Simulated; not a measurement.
**AlN (F-43m): Si_N, q = +1**

One charge state (+1) of a substitutional impurity in AlN (F-43m), run in a cell of 54 host atoms with 1 N taken out and 1 Si put in.

Method: plane-wave PAW DFT, r2SCAN; relaxation and single points of a defect supercell at fixed charge in a uniform background.

## (1) Starting point

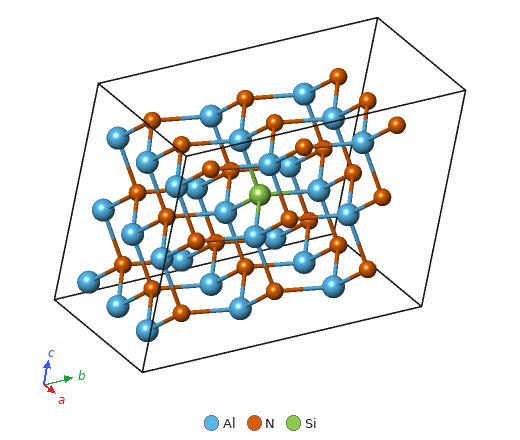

Start, viewed slightly off an axis; aluminium blue, nitrogen orange, silicon green.

The cell holds 54 atoms: 27 Al, 26 N and 1 Si. Its edges and angles: a = 9.269 Å, b = 9.269 Å, c = 9.269 Å, α = 60.0°, β = 60.0°, γ = 60.0°. It derives from AlN (space group F-43m). Nearest the centre at fractional (0.417, 0.417, 0.417): Si28 at 0.00 Å, Al29 at 1.89 Å, Al45 at 1.89 Å, Al33 at 1.89 Å, Al27 at 1.89 Å, N30 at 3.09 Å, N24 at 3.09 Å, N12 at 3.09 Å. The cell carries charge +1.

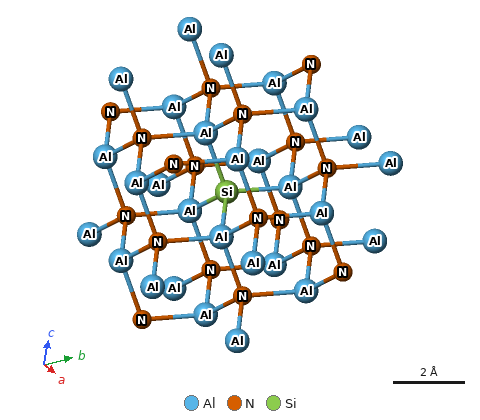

The atoms within 5 Å of the centre.

Coordinates:

```xyz
54
Lattice="0.0000 6.5542 6.5542 6.5542 0.0000 6.5542 6.5542 6.5542 0.0000" Properties=species:S:1:pos:R:3 pbc="T T T"
Al    0.0000    0.0000    0.0000
N     1.0924    1.0924    1.0924
Al    2.1847    2.1847    0.0000
N     3.2771    3.2771    1.0924
Al    4.3695    4.3695    0.0000
N     5.4618    5.4618    1.0924
Al    2.1847    0.0000    2.1847
N     3.2771    1.0924    3.2771
Al    4.3695    2.1847    2.1847
N     5.4618    3.2771    3.2771
Al    6.5542    4.3695    2.1847
N     7.6466    5.4618    3.2771
Al    4.3695    0.0000    4.3695
N     5.4618    1.0924    5.4618
Al    6.5542    2.1847    4.3695
N     7.6466    3.2771    5.4618
Al    8.7389    4.3695    4.3695
N     9.8313    5.4618    5.4618
Al    0.0000    2.1847    2.1847
N     1.0924    3.2771    3.2771
Al    2.1847    4.3695    2.1847
N     3.2771    5.4618    3.2771
Al    4.3695    6.5542    2.1847
N     5.4618    7.6466    3.2771
Al    2.1847    2.1847    4.3695
N     3.2771    3.2771    5.4618
Al    4.3695    4.3695    4.3695
Si    5.4618    5.4618    5.4618
Al    6.5542    6.5542    4.3695
N     7.6466    7.6466    5.4618
Al    4.3695    2.1847    6.5542
N     5.4618    3.2771    7.6466
Al    6.5542    4.3695    6.5542
N     7.6466    5.4618    7.6466
Al    8.7389    6.5542    6.5542
N     9.8313    7.6466    7.6466
Al    0.0000    4.3695    4.3695
N     1.0924    5.4618    5.4618
Al    2.1847    6.5542    4.3695
N     3.2771    7.6466    5.4618
Al    4.3695    8.7389    4.3695
N     5.4618    9.8313    5.4618
Al    2.1847    4.3695    6.5542
N     3.2771    5.4618    7.6466
Al    4.3695    6.5542    6.5542
N     5.4618    7.6466    7.6466
Al    6.5542    8.7389    6.5542
N     7.6466    9.8313    7.6466
Al    4.3695    4.3695    8.7389
N     5.4618    5.4618    9.8313
Al    6.5542    6.5542    8.7389
N     7.6466    7.6466    9.8313
Al    8.7389    8.7389    8.7389
N     9.8313    9.8313    9.8313
```

Screening for the image-charge correction: ε∞ = 4.64, ε0 = 8.51, computed on the host (DFPT, PBEsol, on the r2SCAN cell), and a cell off the functional's own equilibrium shifts the ionic part.

The cell's shortest repeat is 9.3 Å.

The run is spin-polarised, with the moment locked to 2 μB.

## (2) Relaxation, r2SCAN

Random displacements of about 0.05 Å break the site symmetry at the start, so that the relaxation can reach a distorted minimum if there is one. Forces are taken at one point at (¼, ¼, ¼). The cell holds 1 electron fewer than the neutral one, with a uniform background that keeps it neutral on the whole. The moment is locked at 2 μB to get this spin state; other moments, where tried, are runs of their own.

File qp1_M2.relax/input.yaml:

```yaml
crystal:
  lattice:
    - [0.0, 2.18472995, 2.18472995]
    - [2.18472995, 0.0, 2.18472995]
    - [2.18472995, 2.18472995, 0.0]
  atoms:
    - { symbol: Al, position: [0.0, 0.0, 0.0] }
    - { symbol: "N", position: [0.25, 0.25, 0.25] }
  supercell: [3, 3, 3]
  defects: [{ substitution: { at: 27, symbol: Si } }]
total_charge: 1
basis:
  ecutwfc: 500
  xc_grid: 2
hamiltonian:
  xc: r2scan
  pseudopotentials: { kind: paw, paw: { folder: soft_1 } }
kpoints:
  mp_grid: { grid: [1, 1, 1], shift: [0.25, 0.25, 0.25] }
magnetization:
  spin_polarized: true
  initial_magnetization: 2
  spin_locking: { lock_magnetization: hard }
scf:
  occupations: { method: fixed }
  max_iter: 80
output:
  forces: true
  charged_corrections: { epsilon: 4.64, static_epsilon: 8.51 }
relax:
  f_tol: 0.02
  max_steps: 80
  random_displacement: { amplitude: 0.05, seed: 4438 }
checkpoint:
  write: "../qp1_M2.relax.run"
  compress: false
  write_wavefunctions: true
  write_every: 100000
```

On the command line:

```sh
$ dft run input.yaml --threads 4 --pin off --max-ram 7536MiB --backend cpu --events-out ev --progress --plain --runs-dir out
```

Numbers of over 12 decimals in the logs are rounded to 6 here.

The log of the run:

```text
[... repeated set-up lines and file paths are left out, and long positions are rounded to six places ...]
Warning: This run holds its total moment fixed (magnetization.spin_locking.lock_magnetization: hard) and mixes its density by anderson or broyden (scf.mixing.algorithm, typed or taken by auto). [...]
Engine: dft, aarch64-unknown-linux-gnu
Pseudopotentials: kind: paw
Pseudopotential: Al, paw, valence charge 3, recommended cutoff 500 eV (meta_gga), soft_1/Al.paw
Pseudopotential: N, paw, valence charge 5, recommended cutoff 500 eV (meta_gga), soft_1/N.paw
Pseudopotential: Si, paw, valence charge 4, recommended cutoff 500 eV (meta_gga), soft_1/Si.paw
Functional definition: r2SCAN
  parameter k0 = 0.174
  parameter k1 = 0.065
  parameter a1 = 4.9479
  exchange = r2scan_x(k0 = k0, k1 = k1, a1 = a1)
  correlation = r2scan_c
Crystal: 54 atoms, lattice volume = 563.102 Å³
Basis set: ecut = 500 eV, 14331 PW (Γ), exchange–correlation on 144×144×144 points (8 copies of the dense FFT grid, shifted against one another)
Bands: 162, of which v1, the nominal top of the filled ones, is band 107 counted from 1 (106 counted from 0)
Symmetry: 1 space group operations
k-points: 1
Non-local potential: Al, projectors of the file, l = 0: 2, l = 1: 2, l = 2: 1
Non-local potential: N, projectors of the file, l = 0: 2, l = 1: 2, l = 2: 1
Non-local potential: Si, projectors of the file, l = 0: 2, l = 1: 2, l = 2: 1
PAW form: soft (Blöchl's): semilocal exchange-correlation on the pseudo side does not see the compensation charge
PAW frozen core: Al, regenerated for the run's functional (the file was generated under x = pbe(κ = 0.804, μ = 0.219515), c = pbe(β = 0.066725))
PAW frozen core: N, regenerated for the run's functional (the file was generated under x = pbe(κ = 0.804, μ = 0.219515), c = pbe(β = 0.066725))
PAW frozen core: Si, regenerated for the run's functional (the file was generated under x = pbe(κ = 0.804, μ = 0.219515), c = pbe(β = 0.066725))
PAW one-centre angular grid: Al, 302 points (default); XC on 160 Gauss nodes
PAW one-centre angular grid: N, 302 points (default); XC on 160 Gauss nodes
PAW one-centre angular grid: Si, 302 points (default); XC on 160 Gauss nodes
Initial density: superposition of atomic densities (chi_scale 0.1, normalization cell, long waves kept (reshape's long-wave potential 0.31 eV rms))
Starting moments: Σ|m| = 2 μB on 54 of 54 sites
Initial wavefunctions: pseudopotential atomic-orbital guess
Functional: x = r2scan, c = r2scan; τ floored in thin density (d = 2e-4 eV/Å³)
SCF iter   1: F=—  HF=-25337.362786 eV  |F-HF|=—  |Δ(HF+E_count)|=         —  Δρ=6.85e-2 (↑6.85e-2 ↓6.59e-2)  dr2=1.30e2  dr2_τ=3.45e0  dr2_m=2.04e-1  M=2.000 μB ∫|m|=2.002 μB  β_m=1.20  ethr=3.10e-3  ⟨swp⟩=5.0  Hψ=1082  notcnv=0  defer=102
preconditioner: auto → Resta (q_TF=auto, 2.322 Å⁻¹)  ε∞=3.4  [insulator: Δε(μ)=0.065 eV  Ē_g=14.806 eV  n_scr=112 (ndim 8)  ℏωp=22.9 eV  f_vac=0.000  ε∞_Penn≈3.4]
spin=Collinear: Resta preconditioning applied to the charge; magnetization (m = ρ↑ − ρ↓) channel mixes plain (no charge-response kernel on spin).
SCF iter   2: F=—  HF=-25312.119441 eV  |F-HF|=—  |Δ(HF+E_count)|=    2.52e1  Δρ=3.65e-2 (↑3.60e-2 ↓3.65e-2)  dr2=3.75e1  dr2_τ=2.79e-1  dr2_m=1.64e-1  M=2.000 μB ∫|m|=2.305 μB  β_m=1.20  ethr=3.10e-3  ⟨swp⟩=3.0  Hψ=566  notcnv=0  defer=106  κ⁻¹=1.0e0(r=1)
SCF iter   3: F=—  HF=-25307.702876 eV  |F-HF|=—  |Δ(HF+E_count)|=    4.42e0  Δρ=1.85e-2 (↑1.82e-2 ↓1.85e-2)  dr2=5.33e0  dr2_τ=6.06e-2  dr2_m=7.97e-2  M=2.000 μB ∫|m|=2.396 μB  β_m=1.20  ethr=3.10e-3  ⟨swp⟩=3.0  Hψ=449  notcnv=0  defer=106  κ⁻¹=9.7e-2(r=2)
SCF iter   4: F=—  HF=-25308.211840 eV  |F-HF|=—  |Δ(HF+E_count)|=   5.09e-1  Δρ=1.26e-2 (↑1.26e-2 ↓1.24e-2)  dr2=1.95e0  dr2_τ=2.65e-2  dr2_m=4.98e-3  M=2.000 μB ∫|m|=2.267 μB  β_m=1.20  ethr=2.49e-3  ⟨swp⟩=2.5  Hψ=429  notcnv=0  defer=106  κ⁻¹=1.4e-2(r=3)
SCF iter   5: F=—  HF=-25308.389935 eV  |F-HF|=—  |Δ(HF+E_count)|=   1.78e-1  Δρ=5.57e-3 (↑5.24e-3 ↓5.57e-3)  dr2=3.47e-1  dr2_τ=6.02e-3  dr2_m=3.17e-3  M=2.000 μB ∫|m|=2.227 μB  β_m=1.20  ethr=9.10e-4  ⟨swp⟩=2.0  Hψ=228  notcnv=0  defer=106  κ⁻¹=3.3e-3(r=4)
SCF iter   6: F=—  HF=-25308.437526 eV  |F-HF|=—  |Δ(HF+E_count)|=   4.76e-2  Δρ=1.60e-3 (↑1.43e-3 ↓1.60e-3)  dr2=3.94e-2  dr2_τ=5.47e-4  dr2_m=1.16e-3  M=2.000 μB ∫|m|=2.216 μB  β_m=1.20  ethr=1.62e-4  ⟨swp⟩=2.0  Hψ=390  notcnv=0  defer=106  κ⁻¹=8.1e-4(r=5)
SCF iter   7: F=—  HF=-25308.444002 eV  |F-HF|=—  |Δ(HF+E_count)|=   6.48e-3  Δρ=6.83e-4 (↑6.83e-4 ↓6.63e-4)  dr2=6.04e-3  dr2_τ=9.83e-5  dr2_m=1.94e-4  M=2.000 μB ∫|m|=2.223 μB  β_m=1.20  ethr=1.84e-5  ⟨swp⟩=2.0  Hψ=392  notcnv=0  defer=106  κ⁻¹=1.3e-4(r=6)
SCF iter   8: F=—  HF=-25308.445348 eV  |F-HF|=—  |Δ(HF+E_count)|=   1.35e-3  Δρ=4.30e-4 (↑4.04e-4 ↓4.30e-4)  dr2=2.27e-3  dr2_τ=3.47e-5  dr2_m=3.95e-5  M=2.000 μB ∫|m|=2.221 μB  β_m=1.20  ethr=2.82e-6  ⟨swp⟩=2.0  Hψ=490  notcnv=0  defer=106  κ⁻¹=1.6e-5(r=7)
SCF iter   9: F=—  HF=-25308.445871 eV  |F-HF|=—  |Δ(HF+E_count)|=   5.23e-4  Δρ=2.55e-4 (↑2.23e-4 ↓2.55e-4)  dr2=8.59e-4  dr2_τ=9.14e-6  dr2_m=1.19e-5  M=2.000 μB ∫|m|=2.219 μB  β_m=1.20  ethr=1.06e-6  ⟨swp⟩=2.0  Hψ=411  notcnv=0  defer=106  κ⁻¹=4.1e-6(r=8)
SCF iter  10: F=—  HF=-25308.446029 eV  |F-HF|=—  |Δ(HF+E_count)|=   1.57e-4  Δρ=1.40e-4 (↑1.32e-4 ↓1.40e-4)  dr2=3.74e-4  dr2_τ=1.83e-6  dr2_m=7.38e-7  M=2.000 μB ∫|m|=2.220 μB  β_m=1.20  ethr=4.01e-7  ⟨swp⟩=2.0  Hψ=388  notcnv=0  defer=106  κ⁻¹=2.8e-6(r=8)
SCF iter  11: F=—  HF=-25308.446036 eV  |F-HF|=—  |Δ(HF+E_count)|=   7.31e-6  Δρ=5.19e-5 (↑4.42e-5 ↓5.19e-5)  dr2=3.39e-5  dr2_τ=5.40e-7  dr2_m=5.60e-6  M=2.000 μB ∫|m|=2.220 μB  β_m=1.20  ethr=1.75e-7  ⟨swp⟩=2.0  Hψ=384  notcnv=0  defer=106  κ⁻¹=1.1e-5(r=8)
SCF iter  12: F=—  HF=-25308.446056 eV  |F-HF|=—  |Δ(HF+E_count)|=   2.01e-5  Δρ=5.28e-5 (↑2.21e-5 ↓5.28e-5)  dr2=3.00e-5  dr2_τ=2.05e-7  dr2_m=3.43e-6  M=2.000 μB ∫|m|=2.220 μB  β_m=1.20  ethr=4.67e-9  ⟨swp⟩=4.0  Hψ=920  notcnv=0  κ⁻¹=5.2e-6(r=8)
SCF iter  13: F=—  HF=-25308.446065 eV  |F-HF|=—  |Δ(HF+E_count)|=   8.67e-6  Δρ=2.98e-5 (↑1.62e-5 ↓2.98e-5)  dr2=1.11e-5  dr2_τ=9.06e-8  dr2_m=7.92e-7  M=2.000 μB ∫|m|=2.220 μB  β_m=1.20  ethr=1.40e-8  ⟨swp⟩=2.5  Hψ=394  notcnv=0  defer=106  κ⁻¹=8.5e-6(r=8)
SCF iter  14: F=-25308.446067 eV  HF=-25308.446068 eV  |F-HF|=5.81e-7  |Δ(HF+E_count)|=   2.60e-6  Δρ=1.05e-5 (↑9.75e-6 ↓1.05e-5)  dr2=1.87e-6  dr2_τ=2.47e-8  dr2_m=3.90e-8  M=2.000 μB ∫|m|=2.220 μB  ethr=4.67e-9  ⟨swp⟩=4.0  Hψ=843  notcnv=0
SCF 1 converged in 14 iterations: F = -25308.446067 eV  dr2 = 1.87e-6
[...]
SCF iter   1: F=—  HF=-25318.991082 eV  |F-HF|=—  |Δ(HF+E_count)|=         —  Δρ=9.87e-5 (↑8.72e-5 ↓9.87e-5)  dr2=1.81e-4  dr2_τ=7.14e-5  dr2_m=6.12e-6  M=2.000 μB ∫|m|=2.221 μB  β_m=1.20  ethr=7.62e-7  ⟨swp⟩=4.0  Hψ=666  notcnv=0  defer=105
SCF iter   2: F=—  HF=-25318.991101 eV  |F-HF|=—  |Δ(HF+E_count)|=   1.86e-5  Δρ=7.42e-5 (↑6.29e-5 ↓7.42e-5)  dr2=1.09e-4  dr2_τ=2.70e-7  dr2_m=9.31e-7  M=2.000 μB ∫|m|=2.221 μB  β_m=1.20  ethr=8.45e-8  ⟨swp⟩=2.0  Hψ=502  notcnv=0  defer=99  κ⁻¹=1.0e0(r=1)
SCF iter   3: F=—  HF=-25318.991083 eV  |F-HF|=—  |Δ(HF+E_count)|=   1.78e-5  Δρ=4.49e-5 (↑3.96e-5 ↓4.49e-5)  dr2=4.20e-5  dr2_τ=9.72e-8  dr2_m=1.17e-7  M=2.000 μB ∫|m|=2.221 μB  β_m=1.20  ethr=5.08e-8  ⟨swp⟩=2.0  Hψ=389  notcnv=0  defer=97  κ⁻¹=1.9e-1(r=2)
SCF iter   4: F=—  HF=-25318.990865 eV  |F-HF|=—  |Δ(HF+E_count)|=   2.18e-4  Δρ=1.94e-5 (↑1.94e-5 ↓1.53e-5)  dr2=7.08e-6  dr2_τ=2.07e-8  dr2_m=8.42e-8  M=2.000 μB ∫|m|=2.221 μB  β_m=1.20  ethr=1.96e-8  ⟨swp⟩=2.0  Hψ=389  notcnv=0  defer=97  κ⁻¹=1.8e-2(r=3)
SCF iter   5: F=—  HF=-25318.990865 eV  |F-HF|=—  |Δ(HF+E_count)|=   2.21e-7  Δρ=5.26e-6 (↑4.92e-6 ↓5.26e-6)  dr2=5.27e-7  dr2_τ=3.66e-9  dr2_m=2.50e-8  M=2.000 μB ∫|m|=2.221 μB  β_m=1.20  ethr=3.31e-9  ⟨swp⟩=2.5  Hψ=401  notcnv=0  defer=97  κ⁻¹=2.1e-3(r=4)
SCF iter   6: F=—  HF=-25318.990865 eV  |F-HF|=—  |Δ(HF+E_count)|=   1.89e-7  Δρ=3.28e-6 (↑2.88e-6 ↓3.28e-6)  dr2=1.94e-7  dr2_τ=9.14e-10  dr2_m=2.89e-9  M=2.000 μB ∫|m|=2.221 μB  β_m=1.20  ethr=2.46e-10  ⟨swp⟩=2.5  Hψ=390  notcnv=0  defer=97  κ⁻¹=9.1e-4(r=5)
SCF iter   7: F=-25318.990865 eV  HF=-25318.990865 eV  |F-HF|=1.32e-8  |Δ(HF+E_count)|=   4.78e-8  Δρ=1.85e-6 (↑1.79e-6 ↓1.85e-6)  dr2=6.52e-8  dr2_τ=3.01e-10  dr2_m=4.50e-10  M=2.000 μB ∫|m|=2.221 μB  ethr=4.67e-11  ⟨swp⟩=4.0  Hψ=896  notcnv=0
SCF 7 converged in 7 iterations: F = -25318.990865 eV  dr2 = 6.52e-8
relax step   7: F+E_penalty+E_count = -25318.99086507 eV  Δ(F+E_penalty+E_count) = -1.998e-4 eV  max|allowed force component| = 1.263e-2 eV/Å  Δτ_max = 0.0044 Å  (7 SCF iters, accepted)
NSCF: frozen V_eff on 1 k-points
the band table was solved once a step of the walk had ended and its energy, with any forces and stress, was formed, with the checks that follow a solve (1870 applications of the Hamiltonian). They found nothing against the state; [...]
iter 1 solved again at ethr=3.05e-11 eV; its pass at ethr=3.10e-3 eV (dr2=6.52e-8 eV) is discarded
SCF iter   1: F=—  HF=-25318.990865 eV  |F-HF|=—  |Δ(HF+E_count)|=         —  Δρ=1.85e-6 (↑1.79e-6 ↓1.85e-6)  dr2=6.52e-8  dr2_τ=3.01e-10  dr2_m=4.50e-10  M=2.000 μB ∫|m|=2.221 μB  β_m=1.20  ethr=3.05e-11  ⟨swp⟩=1.0  Hψ=906  notcnv=0
SCF iter   2: F=-25318.990865 eV  HF=-25318.990865 eV  |F-HF|=9.17e-9  |Δ(HF+E_count)|=   1.12e-8  Δρ=1.37e-6 (↑1.35e-6 ↓1.37e-6)  dr2=3.64e-8  dr2_τ=1.52e-10  dr2_m=2.39e-11  M=2.000 μB ∫|m|=2.221 μB  ethr=3.04e-11  ⟨swp⟩=3.0  Hψ=708  notcnv=0
SCF 8 converged in 2 iterations: F = -25318.990865 eV  dr2 = 3.64e-8
NSCF: frozen V_eff on 1 k-points
the band table was solved once a step of the walk had ended and its energy, with any forces and stress, was formed, with the checks that follow a solve (1270 applications of the Hamiltonian). They found nothing against the state; [...]
SCF converged after 2 iterations
Stability not checked: this state was not tested for a lower state beside it, because the mixer in use, unlike msr1, does not test its closes by its own steps (another_mixer; see scf.mixing.algorithm and scf.lower_state_search)
Magnetization: 2.0000 μB (108.0000 up, 106.0000 down)
Absolute magnetization: 2.2276 μB (∫|ρ↑−ρ↓|, with the PAW one-centre terms)
Spin contamination: 0.0116 ħ² per cell (⟨S²⟩ above its minimum at these occupations)
Per-site moments (μB) at R_I (Å): [(-4.235644303252077e-6, 0.779538), (-0.00296379, 0.777756), (0.00242888, 0.769265), [... 51 left out ...]
Free energy (F): -25318.990865 eV
Harris-Foulkes:  -25318.990865 eV  (|F-HF|=9.17e-9)
Internal energy: -25318.990865 eV  (E = F + TS)
E sigma→0 (E₀):  -25318.990865 eV
Fermi energy:    8.562489 (↑ 8.307595, ↓ 8.562489) eV
--- Per-component energies (eV) ---
  E_band       = 352.044870
  E_kinetic    = 4184.223216
  E_local      = -5570.557020  (includes V_loc(G=0)·N_el)
  E_nonlocal   = 1171.356310
  E_hartree    = 2096.415469
  E_xc         = -2590.269645
  E_vxc        = -3144.186631  (∫ρ·V_xc dr)
  E_paw        = -16726.022525  (= ΣΔE_a)
  E_vpaw       = -647.767218  (= ΣTr[D̂ρ^β])
  E_aug_tail   = -0.000127  (compensation charges beyond the density's cutoff)
  E_vtau       = 166.145560  (kinetic-family band-sum trace: ∫τ·v_τ [+ j·A + Jᵃ·Aᵃ] dr)
  E_ewald      = -7881.668507
  E_core_change = -2.468037  (= ΣΔE_core)
  E_smearing   = -0.000000  (= −TS)
  E_closure    = 0.000000  (closes the sum)
  E_deformation_potential = 17.449698  (in the stress; not in F)
  Σ components = -25318.990865   (vs F -25318.990865, Δ=0.00e0)
--- Forces (eV/Å), atoms counted from 1 ---
  atom   1  Al    -0.00213767    -0.00254969    -0.00136012
  atom   2  N      0.00083343    -0.00019069     0.00168758
  [... 9 atoms left out ...]
  atom  12  N      0.00058558    -0.00237098    -0.00042653
  [... 3 atoms left out ...]
  atom  16  N     -0.00053790     0.00103316     0.00103251
  [... 10 atoms left out ...]
  atom  27  Al    -0.00366037    -0.01027236    -0.00168537
  atom  28  Si     0.00231529     0.01221816    -0.00215367
  atom  29  Al    -0.00158090     0.00020377     0.00278831
  atom  30  N      0.00476642    -0.00019855     0.00031319
  [... 2 atoms left out ...]
  atom  33  Al     0.00347625    -0.01235858     0.00050752
  atom  34  N     -0.00320947    -0.00129547    -0.00077480
  [... 10 atoms left out ...]
  atom  45  Al    -0.00389013     0.00064455    -0.00108659
  atom  46  N      0.00053006    -0.00035033     0.00258505
  [... 8 atoms left out ...]
  max |Σ_I F_I| component: 2.41e-2 eV/Å
--- Charged-cell corrections in eV (Makov–Payne, q = +1.000 e, ε = 8.510) ---
  F (periodic)     = -25318.990865  (uncorrected; the corrections below are reported, never added to it)
  E_corr1          = +0.295917  (monopole, q²α_M/2εL)
  F Makov-Payne    = -25318.694948  (F + E_corr1; no measured alignment; for a localised charge, not one spread in a band: unchecked)
  no potential alignment in this run, which stands beside a crystal: run the host's input off dft write-host-input, and read the two finished runs by dft place-levels (neither reads a slab, a wire or a sheet, whose cell leaves a vacuum)
--- Band table (eV) ---
  k-point 0 ↑: bands = ["-8.8410", "-8.1142", "-7.7885", "-7.7884", [... 154 left out ...] "18.4207", "18.6646", "18.6820", "18.6822"]
  k-point 0 ↓: bands = ["-8.7981", "-8.0695", "-7.7183", "-7.7179", [... 154 left out ...] "18.5011", "18.7133", "18.7663", "18.7663"]
--- Relaxed structure (7 steps of the walk, 7 accepted, 0 SCFs on fresh bases) ---
  F+E_penalty+E_count = -25318.99086507 eV   max|allowed force component| = 1.263e-2 eV/Å
  atoms:
    - { symbol: Al, position: [-0.000399, -0.001498, -0.000421] }
    - { symbol: N, position: [0.083500, 0.082419, 0.083464] }
    [... 9 atoms left out ...]
    - { symbol: N, position: [0.079504, 0.416697, 0.753836] }
    [... 3 atoms left out ...]
    - { symbol: N, position: [0.079585, 0.752767, 0.417799] }
    [... 10 atoms left out ...]
    - { symbol: Al, position: [0.316753, 0.315434, 0.316754] }
    - { symbol: Si, position: [0.412846, 0.411893, 0.412681] }
    - { symbol: Al, position: [0.321479, 0.320329, 0.711181] }
    - { symbol: N, position: [0.418715, 0.417456, 0.756158] }
    [... 2 atoms left out ...]
    - { symbol: Al, position: [0.321654, 0.710111, 0.321571] }
    - { symbol: N, position: [0.418784, 0.755089, 0.418759] }
    [... 10 atoms left out ...]
    - { symbol: Al, position: [0.711248, 0.320417, 0.321462] }
    - { symbol: N, position: [0.756244, 0.417497, 0.418708] }
    [... 8 atoms left out ...]
```

It took 2.4 min on 4 threads of Arm Neoverse V1, shared host; peak memory 1.8 GiB.

(Continued in part 2 of 2.)

[Logs are printed without paths, hosts, clocks, repeated set-up lines and the standing remarks that a program may print on its own settings, such as how far it seeks lower states.]

[Hosts, paths, dates, database ids (printed as entryN), source tags and the programs' standing remarks are cut or masked in the printed files.]

[A defect's name tells the site on which it was built; relaxed atoms can leave that site.]

[For some hosts the program warned that the k-mesh of the response run may be too coarse for force constants and the static dielectric constant; such warnings are not shown here.]
